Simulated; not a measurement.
# Structure of LiLuO₂

LiLuO₂ in the trigonal space group R3̄m, with a = 3.250 Å and c = 14.897 Å. Cell and atoms were relaxed with PBEsol.

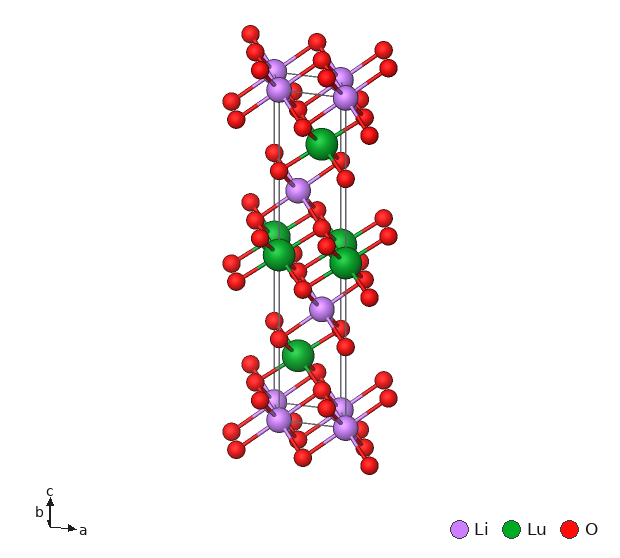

The frame is the conventional cell. Atoms beyond the cell are drawn where they complete the neighbours of those inside.

Each Li has six O neighbours, 2.29 Å away, at the corners of a regular octahedron. Around each Lu lie six O, at the corners of an octahedron, 2.21 Å away. The LiO₆ octahedra share edges with one another. The LuO₆ octahedra share edges with one another. Each O is bound to three Li and three Lu. The bonds link all atoms into one three-dimensional net.

With 3 formula units in a cell of 136.3 Å³ the density is 7.82 g/cm³. The run says nothing on whether this crystal structure is the stable one.

The run (cell relaxation, PBEsol, LiLuO2, 4 atoms, k-mesh 9×9×9, cutoff 420 eV) took 9.7 s on 2 threads of Arm Neoverse V2, shared host.
